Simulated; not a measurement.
# F_O (−1) in a 54-atom cell of MgO (Fm-3m)

One charge state (−1) of a substitutional impurity in MgO (Fm-3m), run in a cell of 54 host atoms with 1 O taken out and 1 F put in.

Method: plane-wave PAW DFT, r2SCAN; relaxation and single points of a defect supercell at fixed charge in a uniform background.

## Step 1: Starting point

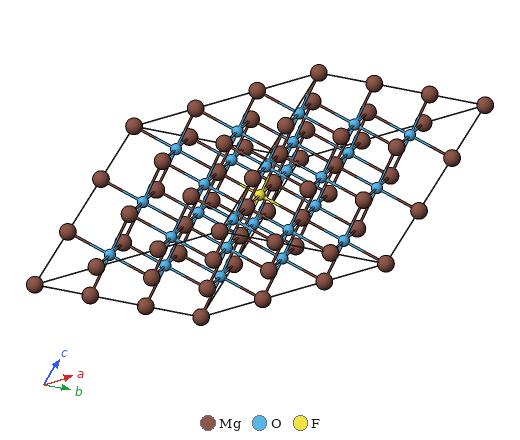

Start, viewed from a free direction; magnesium brown, oxygen blue, fluorine yellow. Bonds to atoms that aren't drawn are left out. Some periodic images of atoms are drawn too.

The cell holds 54 atoms: 27 Mg, 26 O and 1 F. Its edges and angles: a = 8.925 Å, b = 8.925 Å, c = 8.925 Å, α = 60.0°, β = 60.0°, γ = 60.0°. It derives from MgO (space group Fm-3m). Nearest the centre at fractional (0.500, 0.500, 0.500): F28 at 0.00 Å, Mg51 at 2.10 Å, Mg47 at 2.10 Å, Mg35 at 2.10 Å, Mg45 at 2.10 Å, Mg29 at 2.10 Å, Mg33 at 2.10 Å, O30 at 2.98 Å. The cell carries charge −1.

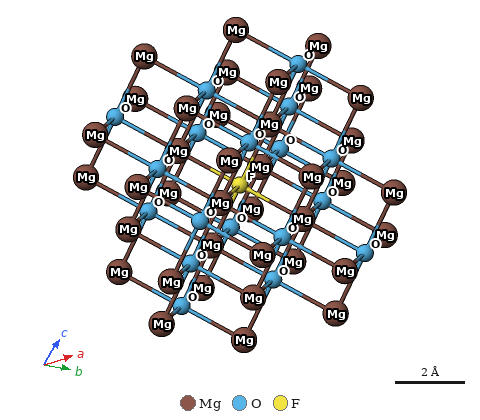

The atoms within 5 Å of the centre.

Coordinates:

```xyz
54
Lattice="0.0000 6.3112 6.3112 6.3112 0.0000 6.3112 6.3112 6.3112 0.0000" Properties=species:S:1:pos:R:3 pbc="T T T"
Mg    0.0000    0.0000    0.0000
O     2.1037    2.1037    2.1037
Mg    2.1037    2.1037    0.0000
O     4.2075    4.2075    2.1037
Mg    4.2075    4.2075    0.0000
O     6.3112    6.3112    2.1037
Mg    2.1037    0.0000    2.1037
O     4.2075    2.1037    4.2075
Mg    4.2075    2.1037    2.1037
O     6.3112    4.2075    4.2075
Mg    6.3112    4.2075    2.1037
O     8.4150    6.3112    4.2075
Mg    4.2075    0.0000    4.2075
O     6.3112    2.1037    6.3112
Mg    6.3112    2.1037    4.2075
O     8.4150    4.2075    6.3112
Mg    8.4150    4.2075    4.2075
O    10.5187    6.3112    6.3112
Mg    0.0000    2.1037    2.1037
O     2.1037    4.2075    4.2075
Mg    2.1037    4.2075    2.1037
O     4.2075    6.3112    4.2075
Mg    4.2075    6.3112    2.1037
O     6.3112    8.4150    4.2075
Mg    2.1037    2.1037    4.2075
O     4.2075    4.2075    6.3112
Mg    4.2075    4.2075    4.2075
F     6.3112    6.3112    6.3112
Mg    6.3112    6.3112    4.2075
O     8.4150    8.4150    6.3112
Mg    4.2075    2.1037    6.3112
O     6.3112    4.2075    8.4150
Mg    6.3112    4.2075    6.3112
O     8.4150    6.3112    8.4150
Mg    8.4150    6.3112    6.3112
O    10.5187    8.4150    8.4150
Mg    0.0000    4.2075    4.2075
O     2.1037    6.3112    6.3112
Mg    2.1037    6.3112    4.2075
O     4.2075    8.4150    6.3112
Mg    4.2075    8.4150    4.2075
O     6.3112   10.5187    6.3112
Mg    2.1037    4.2075    6.3112
O     4.2075    6.3112    8.4150
Mg    4.2075    6.3112    6.3112
O     6.3112    8.4150    8.4150
Mg    6.3112    8.4150    6.3112
O     8.4150   10.5187    8.4150
Mg    4.2075    4.2075    8.4150
O     6.3112    6.3112   10.5187
Mg    6.3112    6.3112    8.4150
O     8.4150    8.4150   10.5187
Mg    8.4150    8.4150    8.4150
O    10.5187   10.5187   10.5187
```

Known beforehand: the electronic dielectric constant, 3.24, and the static one, 10.37, from a response run on this crystal (DFPT, PBEsol) at that run's own cell.

The cell's shortest repeat is 8.9 Å.

## Step 2: Relaxation, r2SCAN

Each atom starts 0.05 Å or so off its site in a random direction: a symmetric start keeps its symmetry, and would miss off-centre moves and Jahn–Teller distortions. Forces are taken at one point at (¼, ¼, ¼). The cell holds 1 electron more than the neutral one, with a uniform background that keeps it neutral on the whole.

File qm1.relax/input.yaml:

```yaml
crystal:
  lattice:
    - [0.0, 2.10374764, 2.10374764]
    - [2.10374764, 0.0, 2.10374764]
    - [2.10374764, 2.10374764, 0.0]
  atoms:
    - { symbol: Mg, position: [0.0, 0.0, 0.0] }
    - { symbol: O, position: [0.5, 0.5, 0.5] }
  supercell: [3, 3, 3]
  defects: [{ substitution: { at: 27, symbol: F } }]
total_charge: -1
basis:
  ecutwfc: 500
  xc_grid: 2
hamiltonian:
  xc: r2scan
  pseudopotentials: { kind: paw, paw: { folder: soft_1 } }
kpoints:
  mp_grid: { grid: [1, 1, 1], shift: [0.25, 0.25, 0.25] }
scf:
  occupations: { method: fixed }
  max_iter: 60
output:
  forces: true
  charged_corrections: { epsilon: 3.24, static_epsilon: 10.37 }
relax:
  f_tol: 0.02
  max_steps: 80
  random_displacement: { amplitude: 0.05, seed: 3302 }
checkpoint:
  write: "../qm1.relax.run"
  compress: false
  write_wavefunctions: true
  write_every: 100000
```

Run with:

```
dft run input.yaml --threads 4 --pin off --max-ram 7536MiB --backend cpu --events-out ev --progress --plain --runs-dir out
```

Numbers of over 12 decimals in the logs are rounded to 6 here.

The log of the run:

```text
[... repeated set-up lines and file paths are left out, and long positions are rounded to six places ...]
Engine: dft, aarch64-unknown-linux-gnu
Pseudopotentials: kind: paw
Pseudopotential: Mg, paw, valence charge 10, recommended cutoff 500 eV (meta_gga), soft_1/Mg.paw
Pseudopotential: O, paw, valence charge 6, recommended cutoff 500 eV (meta_gga), soft_1/O.paw
Pseudopotential: F, paw, valence charge 7, recommended cutoff 500 eV (meta_gga), soft_1/F.paw
Functional definition: r2SCAN
  parameter k0 = 0.174
  parameter k1 = 0.065
  parameter a1 = 4.9479
  exchange = r2scan_x(k0 = k0, k1 = k1, a1 = a1)
  correlation = r2scan_c
Crystal: 54 atoms, lattice volume = 502.776 Å³
Basis set: ecut = 500 eV, 12675 PW (Γ), exchange–correlation on 144×144×144 points (8 copies of the dense FFT grid, shifted against one another)
Bands: 271, of which v1, the nominal top of the filled ones, is band 217 counted from 1 (216 counted from 0)
Symmetry: 1 space group operations
k-points: 1
Non-local potential: Mg, projectors of the file, l = 0: 3, l = 1: 2, l = 2: 1
Non-local potential: O, projectors of the file, l = 0: 2, l = 1: 2, l = 2: 1
Non-local potential: F, projectors of the file, l = 0: 2, l = 1: 2, l = 2: 1
PAW form: soft (Blöchl's): semilocal exchange-correlation on the pseudo side does not see the compensation charge
PAW frozen core: Mg, regenerated for the run's functional (the file was generated under x = pbe(κ = 0.804, μ = 0.219515), c = pbe(β = 0.066725))
PAW frozen core: O, regenerated for the run's functional (the file was generated under x = pbe(κ = 0.804, μ = 0.219515), c = pbe(β = 0.066725))
PAW frozen core: F, regenerated for the run's functional (the file was generated under x = pbe(κ = 0.804, μ = 0.219515), c = pbe(β = 0.066725))
PAW one-centre angular grid: Mg, 302 points (default); XC on 224 Gauss nodes
PAW one-centre angular grid: O, 302 points (default); XC on 160 Gauss nodes
PAW one-centre angular grid: F, 302 points (default); XC on 160 Gauss nodes
Initial density: superposition of atomic densities (chi_scale 0.1, normalization cell, long waves kept (reshape's long-wave potential 0.24 eV rms))
Initial wavefunctions: pseudopotential atomic-orbital guess
Functional: x = r2scan, c = r2scan; τ floored in thin density (d = 2e-4 eV/Å³)
SCF iter   1: F=—  HF=-67674.573477 eV  |F-HF|=—  |Δ(HF+E_count)|=         —  Δρ=1.02e-1  dr2=4.55e1  dr2_τ=2.49e0  ethr=3.10e-3  ⟨swp⟩=4.0  Hψ=782  notcnv=0  defer=46
preconditioner: auto → Resta (q_TF=auto, 2.662 Å⁻¹)  ε∞=3.0  [insulator: Δε(μ)=2.019 eV  Ē_g=17.136 eV  n_scr=168 (ndim 8)  ℏωp=24.5 eV  f_vac=0.000  ε∞_Penn≈3.0]
SCF iter   2: F=—  HF=-67674.056207 eV  |F-HF|=—  |Δ(HF+E_count)|=   5.17e-1  Δρ=4.70e-2  dr2=6.88e0  dr2_τ=6.53e-1  ethr=3.10e-3  ⟨swp⟩=4.0  Hψ=578  notcnv=0  defer=50
SCF iter   3: F=—  HF=-67675.724533 eV  |F-HF|=—  |Δ(HF+E_count)|=    1.67e0  Δρ=2.10e-2  dr2=1.69e0  dr2_τ=1.13e-1  ethr=1.58e-3  ⟨swp⟩=2.0  Hψ=401  notcnv=0  defer=52
SCF iter   4: F=—  HF=-67676.723848 eV  |F-HF|=—  |Δ(HF+E_count)|=   9.99e-1  Δρ=3.79e-3  dr2=5.32e-2  dr2_τ=4.54e-3  ethr=3.90e-4  ⟨swp⟩=3.0  Hψ=486  notcnv=0  defer=52
SCF iter   5: F=—  HF=-67676.758720 eV  |F-HF|=—  |Δ(HF+E_count)|=   3.49e-2  Δρ=9.20e-4  dr2=2.96e-3  dr2_τ=3.21e-4  ethr=1.23e-5  ⟨swp⟩=3.0  Hψ=337  notcnv=0  defer=52
SCF iter   6: F=—  HF=-67676.760899 eV  |F-HF|=—  |Δ(HF+E_count)|=   2.18e-3  Δρ=5.09e-4  dr2=8.57e-4  dr2_τ=1.11e-4  ethr=6.82e-7  ⟨swp⟩=2.0  Hψ=382  notcnv=0  defer=52
SCF iter   7: F=—  HF=-67676.760934 eV  |F-HF|=—  |Δ(HF+E_count)|=   3.47e-5  Δρ=8.89e-5  dr2=2.10e-5  dr2_τ=3.55e-6  ethr=1.97e-7  ⟨swp⟩=2.0  Hψ=334  notcnv=0  defer=52
SCF iter   8: F=-67676.760964 eV  HF=-67676.760964 eV  |F-HF|=1.61e-7  |Δ(HF+E_count)|=   3.02e-5  Δρ=2.51e-5  dr2=1.92e-6  dr2_τ=2.74e-7  ethr=2.30e-9  ⟨swp⟩=4.0  Hψ=818  notcnv=0
SCF 1 converged in 8 iterations: F = -67676.760964 eV  dr2 = 1.92e-6
  greatest PAW one-centre occupation: 1.000 electrons in one spin orbital (limit 2), on the Mg atom at site 42 (counted from 0), in its partial waves of l = 0
relax step   1: F+E_penalty+E_count = -67676.76096385 eV  Δ(F+E_penalty+E_count) = +0.000e0 eV  max|allowed force component| = 2.095e0 eV/Å  Δτ_max = 0.0000 Å  (8 SCF iters, dr2 threshold 1.00e-5 eV, accepted)
[... the SCF cycles and remarks between the steps are left out from here to the last step ...]
relax step   2: F+E_penalty+E_count = -67677.57223971 eV  Δ(F+E_penalty+E_count) = -8.113e-1 eV  max|allowed force component| = 8.848e-1 eV/Å  Δτ_max = 0.0810 Å  (6 SCF iters, dr2 threshold 1.00e-4 eV, accepted)
relax step   3: F+E_penalty+E_count = -67677.85382908 eV  Δ(F+E_penalty+E_count) = -2.816e-1 eV  max|allowed force component| = 4.404e-1 eV/Å  Δτ_max = 0.1525 Å  (6 SCF iters, dr2 threshold 4.89e-5 eV, accepted)
relax step   4: F+E_penalty+E_count = -67677.95072650 eV  Δ(F+E_penalty+E_count) = -9.690e-2 eV  max|allowed force component| = 2.402e-2 eV/Å  Δτ_max = 0.1688 Å  (5 SCF iters, dr2 threshold 3.46e-5 eV, accepted)
relax step   5: F+E_penalty+E_count = -67677.95073070 eV  Δ(F+E_penalty+E_count) = -4.191e-6 eV  max|allowed force component| = 2.358e-2 eV/Å  Δτ_max = 0.0000 Å  (4 SCF iters, accepted)
SCF iter   1: F=—  HF=-67677.950344 eV  |F-HF|=—  |Δ(HF+E_count)|=         —  Δρ=3.37e-4  dr2=4.16e-4  dr2_τ=3.62e-3  ethr=1.42e-6  ⟨swp⟩=5.0  Hψ=485  notcnv=0  defer=52
SCF iter   2: F=—  HF=-67677.950590 eV  |F-HF|=—  |Δ(HF+E_count)|=   2.45e-4  Δρ=1.42e-4  dr2=8.16e-5  dr2_τ=5.92e-6  ethr=9.60e-8  ⟨swp⟩=2.0  Hψ=401  notcnv=0  defer=52
SCF iter   3: F=—  HF=-67677.951171 eV  |F-HF|=—  |Δ(HF+E_count)|=   5.81e-4  Δρ=3.18e-5  dr2=3.55e-6  dr2_τ=4.90e-7  ethr=1.88e-8  ⟨swp⟩=2.0  Hψ=334  notcnv=0  defer=46
SCF iter   4: F=—  HF=-67677.951172 eV  |F-HF|=—  |Δ(HF+E_count)|=   1.20e-6  Δρ=1.07e-5  dr2=3.64e-7  dr2_τ=4.87e-8  ethr=8.18e-10  ⟨swp⟩=2.0  Hψ=415  notcnv=0  defer=46
SCF iter   5: F=-67677.951172 eV  HF=-67677.951172 eV  |F-HF|=6.05e-9  |Δ(HF+E_count)|=   3.39e-9  Δρ=3.81e-6  dr2=4.90e-8  dr2_τ=5.42e-9  ethr=2.30e-11  ⟨swp⟩=4.0  Hψ=818  notcnv=0
SCF 6 converged in 5 iterations: F = -67677.951172 eV  dr2 = 4.90e-8
relax step   6: F+E_penalty+E_count = -67677.95117212 eV  Δ(F+E_penalty+E_count) = -4.414e-4 eV  max|allowed force component| = 2.491e-3 eV/Å  Δτ_max = 0.0057 Å  (5 SCF iters, accepted)
NSCF: frozen V_eff on 1 k-points
the band table was solved once a step of the walk had ended and its energy, with any forces and stress, was formed, with the checks that follow a solve (1104 applications of the Hamiltonian). They found nothing against the state; [...]
iter 1 solved again at ethr=1.13e-11 eV; its pass at ethr=3.10e-3 eV (dr2=4.91e-8 eV) is discarded
SCF iter   1: F=—  HF=-67677.951172 eV  |F-HF|=—  |Δ(HF+E_count)|=         —  Δρ=3.81e-6  dr2=4.90e-8  dr2_τ=5.42e-9  ethr=1.13e-11  ⟨swp⟩=1.0  Hψ=753  notcnv=0
SCF iter   2: F=-67677.951172 eV  HF=-67677.951172 eV  |F-HF|=4.85e-9  |Δ(HF+E_count)|=   2.37e-9  Δρ=1.72e-6  dr2=1.07e-8  dr2_τ=1.06e-9  ethr=1.13e-11  ⟨swp⟩=3.0  Hψ=601  notcnv=0
SCF 7 converged in 2 iterations: F = -67677.951172 eV  dr2 = 1.07e-8
NSCF: frozen V_eff on 1 k-points
the band table was solved once a step of the walk had ended and its energy, with any forces and stress, was formed, with the checks that follow a solve (790 applications of the Hamiltonian). They found nothing against the state; [...]
SCF converged after 2 iterations
Free energy (F): -67677.951172 eV
Harris-Foulkes:  -67677.951172 eV  (|F-HF|=4.85e-9)
Internal energy: -67677.951172 eV  (E = F + TS)
E sigma→0 (E₀):  -67677.951172 eV
Fermi energy:    13.560628 eV
--- Per-component energies (eV) ---
  E_band       = -8447.579395
  E_kinetic    = 6659.422876
  E_local      = -45946.091738  (includes V_loc(G=0)·N_el)
  E_nonlocal   = 6699.905738
  E_hartree    = 15286.631403
  E_xc         = -2683.941523
  E_vxc        = -3869.265613  (∫ρ·V_xc dr)
  E_paw        = -12710.336654  (= ΣΔE_a)
  E_vpaw       = -2812.883722  (= ΣTr[D̂ρ^β])
  E_aug_tail   = 0.007691  (compensation charges beyond the density's cutoff)
  E_vtau       = 248.062653  (kinetic-family band-sum trace: ∫τ·v_τ [+ j·A + Jᵃ·Aᵃ] dr)
  E_ewald      = -34981.979486
  E_core_change = -1.569479  (= ΣΔE_core)
  E_smearing   = -0.000000  (= −TS)
  E_closure    = 0.000000  (closes the sum)
  E_deformation_potential = -18.321157  (in the stress; not in F)
  Σ components = -67677.951172   (vs F -67677.951172, Δ=0.00e0)
--- Forces (eV/Å), atoms counted from 1 ---
  atom   1  Mg    -0.00090447    -0.00153390     0.00114369
  atom   2  O      0.00028062    -0.00059019    -0.00110634
  [... 9 atoms left out ...]
  atom  12  O     -0.00001383    -0.00101581    -0.00018447
  [... 15 atoms left out ...]
  atom  28  F     -0.00061252    -0.00033240    -0.00004327
  atom  29  Mg     0.00017844     0.00068326     0.00042434
  atom  30  O     -0.00004927    -0.00025527     0.00076784
  [... 1 atom left out ...]
  atom  32  O     -0.00048179     0.00027167    -0.00115155
  atom  33  Mg     0.00011161     0.00083673     0.00084822
  [... 1 atom left out ...]
  atom  35  Mg    -0.00000991    -0.00027140     0.00018431
  [... 9 atoms left out ...]
  atom  45  Mg     0.00006458     0.00020001    -0.00001802
  [... 1 atom left out ...]
  atom  47  Mg    -0.00011547    -0.00009866    -0.00038442
  [... 3 atoms left out ...]
  atom  51  Mg     0.00001817    -0.00072579    -0.00019258
  [... 3 atoms left out ...]
  max |Σ_I F_I| component: 1.69e-2 eV/Å
--- Charged-cell corrections in eV (Makov–Payne, q = -1.000 e, ε = 10.370) ---
  F (periodic)     = -67677.951172  (uncorrected; the corrections below are reported, never added to it)
  E_corr1          = +0.252188  (monopole, q²α_M/2εL)
  F Makov-Payne    = -67677.698984  (F + E_corr1; no measured alignment; for a localised charge, not one spread in a band: unchecked)
  no potential alignment in this run, which stands beside a crystal: run the host's input off dft write-host-input, and read the two finished runs by dft place-levels (neither reads a slab, a wire or a sheet, whose cell leaves a vacuum)
--- Band table (eV) ---
  k-point 0: bands = ["-67.3939", "-67.3924", "-67.3923", "-67.3922", [... 263 left out ...] "21.2918", "21.2919", "21.3319", "21.3496"]
--- Relaxed structure (6 steps of the walk, 6 accepted, 0 SCFs on fresh bases) ---
  F+E_penalty+E_count = -67677.95117212 eV   max|allowed force component| = 2.491e-3 eV/Å
  atoms:
    - { symbol: Mg, position: [3.6135656248374075e-5, 9.585290628233163e-5, -0.000362] }
    - { symbol: O, position: [0.166538, 0.166593, 0.166116] }
    [... 9 atoms left out ...]
    - { symbol: O, position: [0.168419, 0.500095, 0.831263] }
    [... 15 atoms left out ...]
    - { symbol: F, position: [0.500033, 0.500120, 0.499650] }
    - { symbol: Mg, position: [0.326286, 0.326344, 0.673343] }
    - { symbol: O, position: [0.500040, 0.500101, 0.831361] }
    [... 1 atom left out ...]
    - { symbol: O, position: [0.500039, 0.831736, 0.168003] }
    - { symbol: Mg, position: [0.326282, 0.673806, 0.325888] }
    [... 1 atom left out ...]
    - { symbol: Mg, position: [0.326329, 0.673847, 0.673389] }
    [... 9 atoms left out ...]
    - { symbol: Mg, position: [0.673738, 0.326358, 0.325890] }
    [... 1 atom left out ...]
    - { symbol: Mg, position: [0.673788, 0.326388, 0.673391] }
    [... 3 atoms left out ...]
    - { symbol: Mg, position: [0.673786, 0.673844, 0.325933] }
    [... 3 atoms left out ...]
```

Run time: 72 s. Hardware: 4 threads of Arm Neoverse V1, shared host; peak memory 1.5 GiB; 4.4 min of CPU time.

The steps of the relaxation:

```
step  energy less that of the first step (eV)  largest force component (eV/Å)
   1                                   0.0000                          2.0953
   2                                  -0.8113                          0.8848
   3                                  -1.0929                          0.4404
   4                                  -1.1898                          0.0240
   5                                  -1.1898                          0.0236
   6                                  -1.1902                          0.0025
```

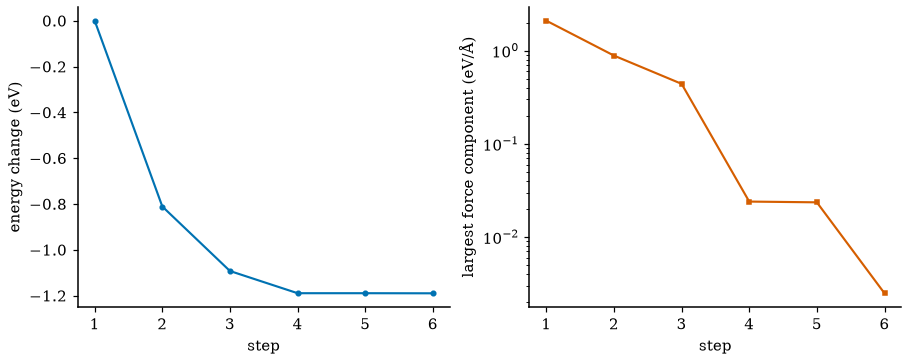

Energy and largest force along the relaxation.

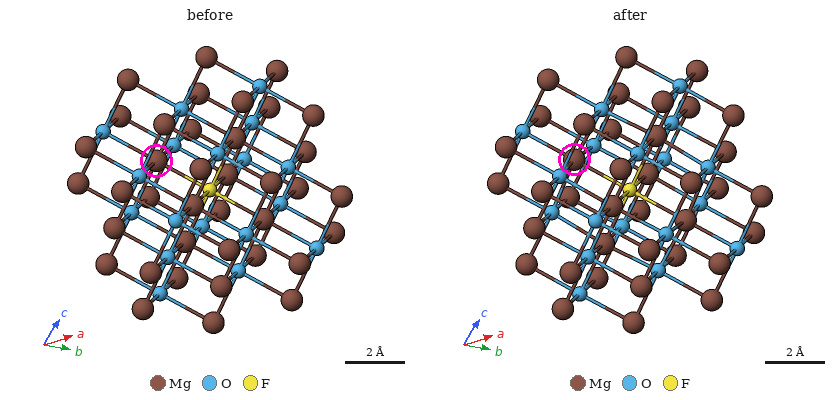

Before and after: the atoms that start within 5 Å of the centre. Mg29, which moves most, is ringed if it is among them.

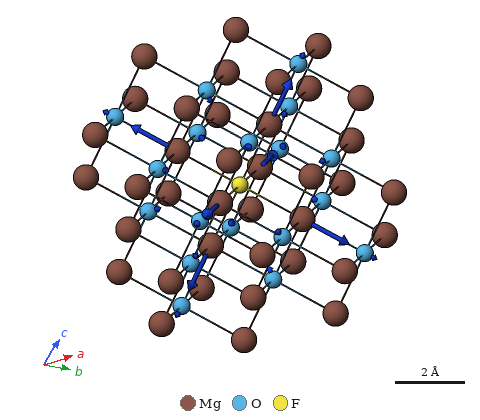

Displacements in the relaxation from the typed sites near the centre, exaggerated, the mean shift taken out; the longest in the cell stands for 0.09 Å.

The atoms that moved most (Å, from the sites as typed, ahead of the random displacement, the mean shift of all atoms taken out):

```
atom      dx      dy      dz  length
Mg29   0.000   0.000  -0.089   0.089
Mg47   0.000   0.089   0.000   0.089
Mg35   0.089   0.000   0.000   0.089
Mg33   0.000  -0.089   0.000   0.089
Mg51   0.000   0.000   0.089   0.089
Mg45  -0.089   0.000   0.000   0.089
 O12  -0.011   0.000   0.011   0.015
 O40   0.011  -0.011   0.000   0.015
```

The largest force component ends at 0.0025 eV/Å, within the tolerance of 0.02 eV/Å. The energy fell by 1.19 eV, counted from the randomly displaced start.

Neighbours of F28 at the end:

```
atom  distance (Å)
Mg35         2.193
Mg51         2.193
Mg47         2.193
Mg33         2.193
Mg45         2.193
Mg29         2.193
 O12         2.960
 O16         2.960
 O32         2.960
 O24         2.960
 O40         2.960
 O44         2.960
 O34         2.961
 O30         2.961
 O46         2.961
 O10         2.961
```

(Continued in part 2 of 2.)

[Logs are printed without paths, hosts, clocks, repeated set-up lines and the standing remarks that a program may print on its own settings, such as how far it seeks lower states.]

[Hosts, paths, dates, database ids (printed as entryN), source tags and the programs' standing remarks are cut or masked in the printed files.]

[A defect's name tells the site on which it was built; relaxed atoms can leave that site.]

[For some hosts the program warned that the k-mesh of the response run may be too coarse for force constants and the static dielectric constant; such warnings are not shown here.]
